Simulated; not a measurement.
**Nudged elastic band of K₃Ga₈ (part 1 of 3)**

- system: K₃Ga₈ (defect cell, 11 atoms in the cell)
- method: DFT with PBE, PAW plane waves, no spin polarisation

The structure derives from an entry of the Crystallography Open Database. Figures and captions count atoms from 1; the log counts them from 0 in places.

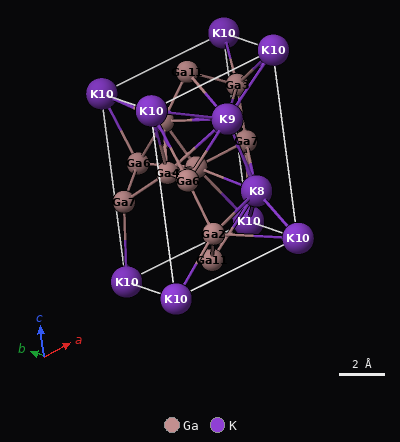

Figure 1. The structure as given in the input (ball-and-stick view of the cell of the calculation, seen slightly off an axis; atoms are numbered from 1 in the order of the input).

### Input
```yaml
crystal:
  lattice:
    - [0.0, 6.3727, 0.0]
    - [6.3727, 0.0, 0.0]
    - [3.18635, 3.18635, -7.511117]
  atoms:
    - { symbol: Ga, position: [0.30556116, 0.60102803, 0.78969311] }
    - { symbol: Ga, position: [0.39073792, 0.08759312, 0.21095852] }
    - { symbol: Ga, position: [0.91366552, 0.61100673, 0.78750137] }
    - { symbol: Ga, position: [0.22121672, 0.42558761, 0.55856694] }
    - { symbol: Ga, position: [0.57661037, 0.77476517, 0.44279431] }
    - { symbol: Ga, position: [0.21860508, 0.01282195, 0.55640791] }
    - { symbol: Ga, position: [0.9853071, 0.77480123, 0.44930679] }
    - { symbol: K, position: [0.86905511, 0.3708236, 0.25881591] }
    - { symbol: K, position: [0.62701439, 0.12799552, 0.74101947] }
    - { symbol: K, position: [0.00526622, -0.00153476, -0.00311895] }
    - { symbol: Ga, position: [0.50433985, 0.50293991, -0.0024905] }
kpoints:
  mp_grid: { grid: [3, 3, 2] }
magnetization:
  spin_polarized: false
scf:
  occupations: { method: gaussian, width: 0.1 }
hamiltonian:
  pseudopotentials: { kind: paw }
  xc: pbe
basis:
  ecutwfc: 420
neb:
  images: 3
  relax_end_points: true
  climbing: true
  f_tol: 0.1
  max_iterations: 40
  order_check: false
  final_atoms:
    - { symbol: Ga, position: [0.30556116, 0.60102803, 0.78969311] }
    - { symbol: Ga, position: [0.39073792, 0.08759312, 0.21095852] }
    - { symbol: Ga, position: [0.91366552, 0.61100673, 0.78750137] }
    - { symbol: Ga, position: [0.22121672, 0.42558761, 0.55856694] }
    - { symbol: Ga, position: [0.57661037, 0.77476517, 0.44279431] }
    - { symbol: Ga, position: [0.21860508, 0.01282195, 0.55640791] }
    - { symbol: Ga, position: [0.9853071, 0.77480123, 0.44930679] }
    - { symbol: K, position: [0.86905511, 0.3708236, 0.25881591] }
    - { symbol: K, position: [0.62701439, 0.12799552, 0.74101947] }
    - { symbol: K, position: [0.00526622, -0.00153476, -0.00311895] }
    - { symbol: Ga, position: [0.39583554, 0.70231848, 0.209474] }
```

Machine: 4 threads of Arm Neoverse V1, 24 GiB of memory available, shared host.

Launch command:
```bash
dft run input.yaml --threads 4 --pin off --max-ram 8192MiB --backend cpu --events-out ev --progress --plain --runs-dir out
```

### Log
```
Warning: neb: disabling space-group detection — the band's intermediate images generally break the endpoint symmetry, so no spatial operation reduces the k-mesh or symmetrises the density, except that a semilocal band can use its path's symmetry ahead of convergence; time reversal is kept, so that k and −k are solved as one point where they differ and the mesh holds both, and exact exchange and, on two spinor components, a DFT+U term hold to it where the run has them: on two components no moment then forms, and a state that bears one, which a typed moment (crystal.atoms[].spin; refused beside efield: under a hybrid functional) reaches, can lie lower, under hf by electronvolts; crystal.symmetry.detect: false (a key that needs symmetry detection or time reversal refuses this as the deck is read) with time_reversal: false beside it drops time reversal too
Engine: dft, aarch64-unknown-linux-gnu
Pseudopotentials: kind: paw
Pseudopotential: Ga, paw, valence charge 13, recommended cutoff 420 eV (normal), Ga.paw
Pseudopotential: K, paw, valence charge 9, recommended cutoff 420 eV (normal), K.paw
Functional definition: PBE
  parameter kappa = 0.804
  parameter beta = 0.06672455060314922
  exchange = pbe_x(kappa = kappa, mu = beta*pi^2/3)
  correlation = pbe_c(beta = beta)
parallel-image band execution: 3 concurrent image workers
NEB image 0
Crystal: 11 atoms, lattice volume = 305.036 Å³
Basis set: ecut = 420 eV, 5953 PW (Γ), exchange–correlation on 90×90×120 points (8 copies of the dense FFT grid, shifted against one another)
Bands: 79, of which v1, the nominal top of the filled ones, is band 66 counted from 1 (65 counted from 0)
Symmetry: 1 space group operations
k-points: 10 of 18 (time reversal used)
Non-local potential: Ga, projectors of the file, l = 0: 2, l = 1: 2, l = 2: 3, l = 3: 1
Non-local potential: K, projectors of the file, l = 0: 3, l = 1: 2, l = 2: 2
PAW form: soft (Blöchl's): semilocal exchange-correlation on the pseudo side does not see the compensation charge
PAW one-centre angular grid: Ga, 590 points (default); XC on 64 Gauss nodes
PAW one-centre angular grid: K, 110 points (default); XC on 64 Gauss nodes
Initial density: superposition of atomic densities (neutral atoms: chi_scale 0, normalization atom), corrected by the library's trained network
Initial wavefunctions: pseudopotential atomic-orbital guess
Functional: x = pbe(κ = 0.804, μ = 0.2195149727645171), c = pbe(β = 0.06672455060314922)
SCF iter   1: F=—  HF=-34878.466558 eV  |F-HF|=—  |Δ(HF+E_count)|=         —  Δρ=2.11e-3  dr2=3.47e-2  ethr=1.77e-3  ⟨swp⟩=7.9  Hψ=3137  notcnv=0  defer=1
preconditioner: auto → LDOS  [metal: Δε(μ)=0.073 eV  Ē_g=14.946 eV  σ=0.100 eV  W_gap=0.36  n_scr=76 (ndim 8)  ℏωp=23.8 eV  f_vac=0.040  D(μ)=5.87/eV (n_scr^D=32)  β→1.0]
SCF iter   2: F=—  HF=-34878.456858 eV  |F-HF|=—  |Δ(HF+E_count)|=   9.70e-3  Δρ=1.70e-3  dr2=1.50e-2  ethr=2.65e-5  ⟨swp⟩=2.0  Hψ=1587  notcnv=0  defer=19
SCF iter   3: F=—  HF=-34878.452698 eV  |F-HF|=—  |Δ(HF+E_count)|=   4.16e-3  Δρ=5.26e-4  dr2=1.35e-3  ethr=1.15e-5  ⟨swp⟩=2.0  Hψ=1327  notcnv=0  defer=19
SCF iter   4: F=—  HF=-34878.452376 eV  |F-HF|=—  |Δ(HF+E_count)|=   3.22e-4  Δρ=2.22e-4  dr2=2.54e-4  ethr=1.03e-6  ⟨swp⟩=2.0  Hψ=1322  notcnv=0  defer=19
SCF iter   5: F=—  HF=-34878.452336 eV  |F-HF|=—  |Δ(HF+E_count)|=   3.99e-5  Δρ=7.72e-5  dr2=3.63e-5  ethr=1.94e-7  ⟨swp⟩=2.0  Hψ=1322  notcnv=0  defer=19
SCF iter   6: F=—  HF=-34878.452317 eV  |F-HF|=—  |Δ(HF+E_count)|=   1.94e-5  Δρ=2.62e-5  dr2=5.94e-6  ethr=2.77e-8  ⟨swp⟩=2.0  Hψ=1320  notcnv=0  defer=19
SCF iter   7: F=—  HF=-34878.452317 eV  |F-HF|=—  |Δ(HF+E_count)|=   2.12e-7  Δρ=9.20e-6  dr2=7.63e-7  ethr=4.53e-9  ⟨swp⟩=2.0  Hψ=852  notcnv=0  defer=19
SCF iter   8: F=-34878.452317 eV  HF=-34878.452317 eV  |F-HF|=7.02e-8  |Δ(HF+E_count)|=   1.70e-8  Δρ=4.09e-6  dr2=8.35e-8  ethr=7.63e-11  ⟨swp⟩=3.0  Hψ=3257  notcnv=0
SCF 1 converged in 8 iterations: F = -34878.452317 eV  dr2 = 8.35e-8
  greatest PAW one-centre occupation: 0.995 electrons in one spin orbital (limit 2), on the Ga atom at site 1 (counted from 0), in its partial waves of l = 2
NSCF: frozen V_eff on 10 k-points
NEB image 4
SCF iter   1: F=—  HF=-34877.889628 eV  |F-HF|=—  |Δ(HF+E_count)|=         —  Δρ=4.32e-3  dr2=3.41e-1  ethr=1.77e-3  ⟨swp⟩=7.9  Hψ=3149  notcnv=0  defer=1
preconditioner: auto → Resta (q_TF=auto, 2.370 Å⁻¹)  ε∞=3.5  [insulator: Δε(μ)=0.244 eV  Ē_g=14.895 eV  σ=0.100 eV  W_gap=0.91  n_scr=76 (ndim 8)  ℏωp=23.8 eV  f_vac=0.018  D(μ)=1.15/eV (n_scr^D=0)  ε∞_Penn≈3.5]
SCF iter   2: F=—  HF=-34877.812311 eV  |F-HF|=—  |Δ(HF+E_count)|=   7.73e-2  Δρ=2.11e-3  dr2=4.23e-2  ethr=2.60e-4  ⟨swp⟩=2.0  Hψ=1035  notcnv=0  defer=43
preconditioner: auto → LDOS  [insulator: Δε(μ)=0.232 eV  Ē_g=14.908 eV  σ=0.100 eV  W_gap=0.90  n_scr=76 (ndim 8)  ℏωp=23.8 eV  f_vac=0.018  D(μ)=1.99/eV (n_scr^D=10)  ε∞_Penn≈3.5  β→1.0]
SCF iter   3: F=—  HF=-34877.805844 eV  |F-HF|=—  |Δ(HF+E_count)|=   6.47e-3  Δρ=1.24e-3  dr2=3.19e-3  ethr=3.23e-5  ⟨swp⟩=2.0  Hψ=1324  notcnv=0  defer=43
SCF iter   4: F=—  HF=-34877.803835 eV  |F-HF|=—  |Δ(HF+E_count)|=   2.01e-3  Δρ=4.70e-4  dr2=6.20e-4  ethr=2.43e-6  ⟨swp⟩=2.0  Hψ=1370  notcnv=0  defer=43
SCF iter   5: F=—  HF=-34877.803488 eV  |F-HF|=—  |Δ(HF+E_count)|=   3.47e-4  Δρ=1.47e-4  dr2=9.08e-5  ethr=4.73e-7  ⟨swp⟩=2.0  Hψ=1305  notcnv=0  defer=43
SCF iter   6: F=—  HF=-34877.803448 eV  |F-HF|=—  |Δ(HF+E_count)|=   4.06e-5  Δρ=3.85e-5  dr2=6.42e-6  ethr=6.93e-8  ⟨swp⟩=2.0  Hψ=1415  notcnv=0  defer=47
SCF iter   7: F=—  HF=-34877.803449 eV  |F-HF|=—  |Δ(HF+E_count)|=   1.05e-6  Δρ=9.89e-6  dr2=3.62e-7  ethr=4.90e-9  ⟨swp⟩=2.0  Hψ=1299  notcnv=0  defer=47
SCF iter   8: F=-34877.803449 eV  HF=-34877.803449 eV  |F-HF|=9.34e-9  |Δ(HF+E_count)|=   2.38e-7  Δρ=3.69e-6  dr2=4.39e-8  ethr=7.63e-11  ⟨swp⟩=4.0  Hψ=2773  notcnv=0
SCF 2 converged in 8 iterations: F = -34877.803449 eV  dr2 = 4.39e-8
[... from here on the iterations of each SCF are left out, up to the last one ...]
NSCF: frozen V_eff on 10 k-points
NEB end point (image 0): max|allowed force component| = 6.152e-1 eV/Å (the criterion of neb.relax_end_points is 2.000e-2)
NEB end point (image 4): max|allowed force component| = 8.881e-1 eV/Å (the criterion of neb.relax_end_points is 2.000e-2)
NEB image 0, for its relaxation
Initial density: handed on by an earlier stage of this run
Initial wavefunctions: those handed on with the density
preconditioner: auto → LDOS  [metal: Δε(μ)=0.065 eV  Ē_g=14.942 eV  σ=0.100 eV  W_gap=0.33  n_scr=76 (ndim 8)  ℏωp=23.8 eV  f_vac=0.046  D(μ)=5.90/eV (n_scr^D=32)  β→1.0]
SCF 3 converged in 2 iterations: F = -34878.452317 eV  dr2 = 5.45e-8
NEB image 0, for its relaxation
preconditioner: auto → LDOS  [metal: Δε(μ)=0.023 eV  Ē_g=14.958 eV  σ=0.100 eV  W_gap=0.13  n_scr=76 (ndim 8)  ℏωp=23.8 eV  f_vac=0.044  D(μ)=6.11/eV (n_scr^D=32)  β→1.0]
SCF 4 converged in 9 iterations: F = -34878.692195 eV  dr2 = 2.13e-8
NEB image 0, for its relaxation
preconditioner: auto → LDOS  [metal: Δε(μ)=0.010 eV  Ē_g=14.945 eV  σ=0.100 eV  W_gap=0.06  n_scr=76 (ndim 8)  ℏωp=23.8 eV  f_vac=0.047  D(μ)=5.21/eV (n_scr^D=32)  β→1.0]
SCF 5 converged in 8 iterations: F = -34878.731355 eV  dr2 = 3.77e-8
NEB image 0, for its relaxation
preconditioner: auto → LDOS  [metal: Δε(μ)=0.030 eV  Ē_g=14.936 eV  σ=0.100 eV  W_gap=0.17  n_scr=76 (ndim 8)  ℏωp=23.8 eV  f_vac=0.047  D(μ)=4.68/eV (n_scr^D=30)  β→1.0]
SCF 6 converged in 7 iterations: F = -34878.734562 eV  dr2 = 9.88e-8
NEB image 0, for its relaxation
preconditioner: auto → LDOS  [metal: Δε(μ)=0.016 eV  Ē_g=14.943 eV  σ=0.100 eV  W_gap=0.09  n_scr=76 (ndim 8)  ℏωp=23.8 eV  f_vac=0.047  D(μ)=4.83/eV (n_scr^D=32)  β→1.0]
SCF 7 converged in 7 iterations: F = -34878.739304 eV  dr2 = 2.44e-8
NEB image 0
preconditioner: auto → LDOS  [metal: Δε(μ)=0.016 eV  Ē_g=14.941 eV  σ=0.100 eV  W_gap=0.09  n_scr=76 (ndim 8)  ℏωp=23.8 eV  f_vac=0.047  D(μ)=4.81/eV (n_scr^D=32)  β→1.0]
SCF 8 converged in 2 iterations: F = -34878.739304 eV  dr2 = 4.61e-9
NSCF: frozen V_eff on 10 k-points
NEB end point (image 0): relaxed in 33 SCF iterations, 0.286987 eV lower, largest move of an atom 0.310 Å; not tested for a saddle point
NEB image 4, for its relaxation
preconditioner: auto → LDOS  [insulator: Δε(μ)=0.196 eV  Ē_g=14.926 eV  σ=0.100 eV  W_gap=0.83  n_scr=76 (ndim 8)  ℏωp=23.8 eV  f_vac=0.017  D(μ)=2.82/eV (n_scr^D=10)  ε∞_Penn≈3.5  β→1.0]
SCF 9 converged in 2 iterations: F = -34877.803449 eV  dr2 = 3.90e-8
NEB image 4, for its relaxation
preconditioner: auto → Resta (q_TF=auto, 2.370 Å⁻¹)  ε∞=3.6  [insulator: Δε(μ)=0.268 eV  Ē_g=14.824 eV  σ=0.100 eV  W_gap=0.94  n_scr=76 (ndim 8)  ℏωp=23.8 eV  f_vac=0.015  D(μ)=0.63/eV (n_scr^D=0)  ε∞_Penn≈3.6]
SCF 10 converged in 8 iterations: F = -34878.267077 eV  dr2 = 3.12e-8
NEB image 4, for its relaxation
preconditioner: auto → Resta (q_TF=auto, 2.370 Å⁻¹)  ε∞=3.6  [insulator: Δε(μ)=0.240 eV  Ē_g=14.815 eV  σ=0.100 eV  W_gap=0.91  n_scr=76 (ndim 8)  ℏωp=23.8 eV  f_vac=0.015  D(μ)=0.68/eV (n_scr^D=0)  ε∞_Penn≈3.6]
SCF 11 converged in 8 iterations: F = -34878.332580 eV  dr2 = 3.01e-8
NEB image 4, for its relaxation
preconditioner: auto → LDOS  [insulator: Δε(μ)=0.153 eV  Ē_g=14.790 eV  σ=0.100 eV  W_gap=0.72  n_scr=76 (ndim 8)  ℏωp=23.8 eV  f_vac=0.014  D(μ)=1.44/eV (n_scr^D=2)  ε∞_Penn≈3.6  β→1.0]
SCF 12 converged in 7 iterations: F = -34878.347201 eV  dr2 = 6.10e-8
NEB image 4, for its relaxation
preconditioner: auto → LDOS  [metal: Δε(μ)=0.048 eV  Ē_g=14.796 eV  σ=0.100 eV  W_gap=0.27  n_scr=76 (ndim 8)  ℏωp=23.8 eV  f_vac=0.013  D(μ)=2.57/eV (n_scr^D=10)  β→1.0]
SCF 13 converged in 8 iterations: F = -34878.388201 eV  dr2 = 2.61e-8
NEB image 4, for its relaxation
preconditioner: auto → LDOS  [insulator: Δε(μ)=0.244 eV  Ē_g=14.815 eV  σ=0.100 eV  W_gap=0.63  n_scr=76 (ndim 8)  ℏωp=23.8 eV  f_vac=0.015  D(μ)=3.44/eV (n_scr^D=14)  ε∞_Penn≈3.6  β→1.0]
SCF 14 converged in 8 iterations: F = -34878.431071 eV  dr2 = 3.80e-8
NEB image 4, for its relaxation
preconditioner: auto → LDOS  [insulator: Δε(μ)=0.112 eV  Ē_g=14.842 eV  σ=0.100 eV  W_gap=0.57  n_scr=76 (ndim 8)  ℏωp=23.8 eV  f_vac=0.017  D(μ)=2.80/eV (n_scr^D=10)  ε∞_Penn≈3.6  β→1.0]
SCF 15 converged in 8 iterations: F = -34878.476970 eV  dr2 = 3.48e-8
NEB image 4, for its relaxation
preconditioner: auto → LDOS  [metal: Δε(μ)=0.061 eV  Ē_g=14.864 eV  σ=0.100 eV  W_gap=0.32  n_scr=76 (ndim 8)  ℏωp=23.8 eV  f_vac=0.021  D(μ)=3.42/eV (n_scr^D=14)  β→1.0]
SCF 16 converged in 8 iterations: F = -34878.525669 eV  dr2 = 1.82e-8
NEB image 4, for its relaxation
preconditioner: auto → LDOS  [metal: Δε(μ)=0.075 eV  Ē_g=14.870 eV  σ=0.100 eV  W_gap=0.38  n_scr=76 (ndim 8)  ℏωp=23.8 eV  f_vac=0.023  D(μ)=3.77/eV (n_scr^D=14)  β→1.0]
SCF 17 converged in 7 iterations: F = -34878.543233 eV  dr2 = 5.51e-8
NEB image 4, for its relaxation
preconditioner: auto → LDOS  [metal: Δε(μ)=0.069 eV  Ē_g=14.878 eV  σ=0.100 eV  W_gap=0.37  n_scr=76 (ndim 8)  ℏωp=23.8 eV  f_vac=0.025  D(μ)=4.46/eV (n_scr^D=22)  β→1.0]
SCF 18 converged in 8 iterations: F = -34878.555542 eV  dr2 = 1.54e-8
NEB image 4, for its relaxation
preconditioner: auto → LDOS  [metal: Δε(μ)=0.027 eV  Ē_g=14.891 eV  σ=0.100 eV  W_gap=0.15  n_scr=76 (ndim 8)  ℏωp=23.8 eV  f_vac=0.028  D(μ)=4.63/eV (n_scr^D=30)  β→1.0]
SCF 19 converged in 7 iterations: F = -34878.558948 eV  dr2 = 5.05e-8
NEB image 4, for its relaxation
preconditioner: auto → LDOS  [metal: Δε(μ)=0.075 eV  Ē_g=14.891 eV  σ=0.100 eV  W_gap=0.38  n_scr=76 (ndim 8)  ℏωp=23.8 eV  f_vac=0.029  D(μ)=4.30/eV (n_scr^D=22)  β→1.0]
SCF 20 converged in 7 iterations: F = -34878.563183 eV  dr2 = 3.46e-8
NEB image 4, for its relaxation
preconditioner: auto → LDOS  [metal: Δε(μ)=0.045 eV  Ē_g=14.896 eV  σ=0.100 eV  W_gap=0.24  n_scr=76 (ndim 8)  ℏωp=23.8 eV  f_vac=0.030  D(μ)=3.99/eV (n_scr^D=14)  β→1.0]
SCF 21 converged in 7 iterations: F = -34878.567006 eV  dr2 = 4.81e-8
NEB image 4, for its relaxation
preconditioner: auto → LDOS  [metal: Δε(μ)=0.062 eV  Ē_g=14.900 eV  σ=0.100 eV  W_gap=0.32  n_scr=76 (ndim 8)  ℏωp=23.8 eV  f_vac=0.032  D(μ)=3.63/eV (n_scr^D=14)  β→1.0]
SCF 22 converged in 7 iterations: F = -34878.566566 eV  dr2 = 2.30e-8
NEB image 4, for its relaxation
preconditioner: auto → LDOS  [metal: Δε(μ)=0.043 eV  Ē_g=14.893 eV  σ=0.100 eV  W_gap=0.23  n_scr=76 (ndim 8)  ℏωp=23.8 eV  f_vac=0.031  D(μ)=4.11/eV (n_scr^D=14)  β→1.0]
SCF 23 converged in 7 iterations: F = -34878.568249 eV  dr2 = 9.96e-9
NEB image 4
preconditioner: auto → LDOS  [metal: Δε(μ)=0.045 eV  Ē_g=14.894 eV  σ=0.100 eV  W_gap=0.24  n_scr=76 (ndim 8)  ℏωp=23.8 eV  f_vac=0.031  D(μ)=4.05/eV (n_scr^D=14)  β→1.0]
SCF 24 converged in 2 iterations: F = -34878.568249 eV  dr2 = 2.29e-9
NSCF: frozen V_eff on 10 k-points
NEB end point (image 4): relaxed in 107 SCF iterations, 0.764800 eV lower, largest move of an atom 1.316 Å; not tested for a saddle point
NEB image 1
preconditioner: auto → LDOS  [insulator: Δε(μ)=0.120 eV  Ē_g=14.837 eV  σ=0.100 eV  W_gap=0.52  n_scr=76 (ndim 8)  ℏωp=23.8 eV  f_vac=0.019  D(μ)=2.49/eV (n_scr^D=10)  ε∞_Penn≈3.6  β→1.0]
SCF 25 converged in 7 iterations: F = -34878.300923 eV  dr2 = 6.19e-8
NEB image 2
preconditioner: auto → LDOS  [metal: Δε(μ)=0.050 eV  Ē_g=14.782 eV  σ=0.100 eV  W_gap=0.27  n_scr=76 (ndim 8)  ℏωp=23.8 eV  f_vac=0.014  D(μ)=3.22/eV (n_scr^D=10)  β→1.0]
SCF 26 converged in 8 iterations: F = -34877.897903 eV  dr2 = 2.51e-8
NEB image 3
preconditioner: auto → LDOS  [metal: Δε(μ)=0.065 eV  Ē_g=14.797 eV  σ=0.100 eV  W_gap=0.35  n_scr=76 (ndim 8)  ℏωp=23.8 eV  f_vac=0.017  D(μ)=2.90/eV (n_scr^D=10)  β→1.0]
SCF 27 converged in 8 iterations: F = -34878.203098 eV  dr2 = 1.49e-8
NEB iter   1: max|band force component| = 5.431e-1 eV/Å  barrier→ = 0.8414 eV  barrier← = 0.6703 eV  Δτ_max = 0.1193 Å  (43 SCF iters)
NEB image 1
preconditioner: auto → LDOS  [insulator: Δε(μ)=0.167 eV  Ē_g=14.840 eV  σ=0.100 eV  W_gap=0.64  n_scr=76 (ndim 8)  ℏωp=23.8 eV  f_vac=0.020  D(μ)=2.34/eV (n_scr^D=10)  ε∞_Penn≈3.6  β→1.0]
SCF 28 converged in 7 iterations: F = -34878.417662 eV  dr2 = 5.47e-8
NEB image 2
preconditioner: auto → LDOS  [metal: Δε(μ)=0.042 eV  Ē_g=14.785 eV  σ=0.100 eV  W_gap=0.22  n_scr=76 (ndim 8)  ℏωp=23.8 eV  f_vac=0.014  D(μ)=3.24/eV (n_scr^D=10)  β→1.0]
SCF 29 converged in 7 iterations: F = -34878.055283 eV  dr2 = 8.54e-8
NEB image 3
preconditioner: auto → LDOS  [metal: Δε(μ)=0.022 eV  Ē_g=14.812 eV  σ=0.100 eV  W_gap=0.12  n_scr=76 (ndim 8)  ℏωp=23.8 eV  f_vac=0.018  D(μ)=3.04/eV (n_scr^D=10)  β→1.0]
SCF 30 converged in 7 iterations: F = -34878.335468 eV  dr2 = 9.93e-8
NEB iter   2: max|band force component| = 2.399e-1 eV/Å  barrier→ = 0.6840 eV  barrier← = 0.5130 eV  CI = image 2  Δτ_max = 0.1362 Å  (21 SCF iters)
[... from here on the SCF iterations and repeated set-up lines of each step are left out, up to the last step ...]
NEB image 1
SCF 31 converged in 7 iterations: F = -34878.484826 eV  dr2 = 4.88e-8
NEB image 2
SCF 32 converged in 8 iterations: F = -34878.142965 eV  dr2 = 8.86e-9
NEB image 3
SCF 33 converged in 8 iterations: F = -34878.387808 eV  dr2 = 1.37e-8
NEB iter   3: max|band force component| = 1.727e-1 eV/Å  barrier→ = 0.5963 eV  barrier← = 0.4253 eV  CI = image 2  Δτ_max = 0.1994 Å  (23 SCF iters)
NEB image 1
SCF 34 converged in 7 iterations: F = -34878.486036 eV  dr2 = 2.82e-8
NEB image 2
SCF 35 converged in 8 iterations: F = -34878.262177 eV  dr2 = 1.23e-8
NEB image 3
SCF 36 converged in 8 iterations: F = -34878.406846 eV  dr2 = 1.16e-8
NEB iter   4: max|band force component| = 2.624e-1 eV/Å  barrier→ = 0.4771 eV  barrier← = 0.3061 eV  CI = image 2  Δτ_max = 0.0999 Å  (23 SCF iters)
NEB image 1
SCF 37 converged in 7 iterations: F = -34878.489578 eV  dr2 = 2.21e-8
NEB image 2
SCF 38 converged in 7 iterations: F = -34878.312749 eV  dr2 = 2.81e-8
NEB image 3
SCF 39 converged in 7 iterations: F = -34878.411877 eV  dr2 = 3.57e-8
NEB iter   5: max|band force component| = 2.350e-1 eV/Å  barrier→ = 0.4266 eV  barrier← = 0.2555 eV  CI = image 2  Δτ_max = 0.2000 Å  (21 SCF iters)
NEB image 1
SCF 40 converged in 6 iterations: F = -34878.494694 eV  dr2 = 6.59e-8
NEB image 2
SCF 41 converged in 7 iterations: F = -34878.353561 eV  dr2 = 9.78e-8
NEB image 3
SCF 42 converged in 7 iterations: F = -34878.402811 eV  dr2 = 6.75e-8
NEB iter   6: max|band force component| = 1.981e-1 eV/Å  barrier→ = 0.3857 eV  barrier← = 0.2147 eV  CI = image 2  Δτ_max = 0.1952 Å  (20 SCF iters)
NEB image 1
SCF 43 converged in 6 iterations: F = -34878.520203 eV  dr2 = 8.32e-8
NEB image 2
SCF 44 converged in 8 iterations: F = -34878.361829 eV  dr2 = 9.49e-9
NEB image 3
SCF 45 converged in 7 iterations: F = -34878.388716 eV  dr2 = 6.85e-8
NEB iter   7: max|band force component| = 1.730e-1 eV/Å  barrier→ = 0.3775 eV  barrier← = 0.2064 eV  CI = image 2  Δτ_max = 0.1397 Å  (21 SCF iters)
NEB image 1
SCF 46 converged in 7 iterations: F = -34878.514249 eV  dr2 = 1.37e-8
NEB image 2
SCF 47 converged in 7 iterations: F = -34878.350670 eV  dr2 = 9.12e-8
NEB image 3
SCF 48 converged in 7 iterations: F = -34878.395651 eV  dr2 = 6.24e-8
NEB iter   8: max|band force component| = 3.187e-1 eV/Å  barrier→ = 0.3886 eV  barrier← = 0.2176 eV  CI = image 2  Δτ_max = 0.0689 Å  (21 SCF iters)
NEB image 1
SCF 49 converged in 6 iterations: F = -34878.519520 eV  dr2 = 5.34e-8
NEB image 2
SCF 50 converged in 7 iterations: F = -34878.348661 eV  dr2 = 1.92e-8
```

Timing: the run behind this (11 atoms in its input) needed 11 min of wall time on 4 threads of Arm Neoverse V1. The machine was shared, so the time is rough. The program was a development build.
